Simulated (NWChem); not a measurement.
# SVWN5/cc-pCVDZ run of N2 (nitrogen)

Aim: a geometry optimisation of N2 (nitrogen). 

The results are computed with NWChem 7.3.0.

1 further run of the same task is left out (set aside as unsound or not needed).

**1. The molecule**

N2 has 2 atoms, charge 0, and is taken as a singlet. SMILES: `N#N`. Geometry: relaxed at PBE0-D4/def2-TZVP. The run starts from this shape.

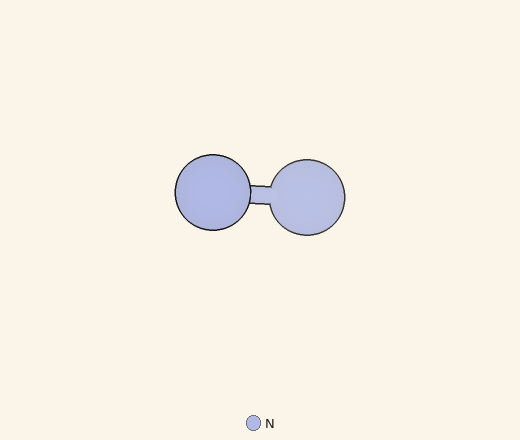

Viewed from a chosen angle; nitrogen light blue.

**2. A structure relaxation at SVWN5/cc-pCVDZ**

File n2.xyz:

```xyz
2

N      0.465500    -0.150300     0.239800
N     -0.465500     0.150300    -0.239800
```

File n2.nw:

```
start n2
memory stack 880 mb heap 220 mb global 1100 mb

geometry units angstroms
  load format xyz n2.xyz
end

basis spherical bse
  * library cc-pCVDZ
end

dft
  xc slater vwn_5
  mult 1
  grid fine
  convergence energy 1e-08
  maxiter 100
  mulliken
  noprint "final vectors analysis"
end

driver
  tight
  maxiter 40
end

task dft optimize
task dft frequencies
```

Launch:

```bash
nwchem n2.nw > n2.out
```

**Question.** What will come out? Wanted: total energy at the end; dipole moment; bond length; harmonic wavenumber; zero-point energy; ideal-gas entropy at 298.15 K.

Computed results:

At SVWN5/cc-pCVDZ:

| quantity | value |
| --- | --- |
| total energy at the end | -108.65264 Eh |
| dipole moment | 0.00 D |
| bond length | 1.109 Å |
| harmonic wavenumber | 2400 cm⁻¹ |
| zero-point energy | 14.3 kJ/mol |
| ideal-gas entropy at 298.15 K (symmetry number 2 as used) | 45.8 cal/(mol K) |

**Reading.** At the final geometry: Bond lengths: N1–N2 1.109 Å. The one mode is real, so the shape is a minimum at this level. The optimisation took 4 steps and changed the energy by -0.029 eV. Experiment gives 1.098 Å for the bond length (Huber and Herzberg, Constants of Diatomic Molecules), so the computed value is 0.011 Å (1.0 %) too high. Experiment gives 2359 cm⁻¹ for the harmonic wavenumber (Huber and Herzberg, Constants of Diatomic Molecules), so the computed value is 41 cm⁻¹ (1.7 %) too high.

**Sources of the measured values.**

From Huber and Herzberg, Constants of Diatomic Molecules, for the gas: bond length 1.09769 Å; harmonic wavenumber 2358.57 cm⁻¹.

The NWChem run behind this (2 atoms in its input) took 6.3 s (wall time) on one thread of Intel Xeon 6975P-C (Granite Rapids). The host was shared with other jobs.
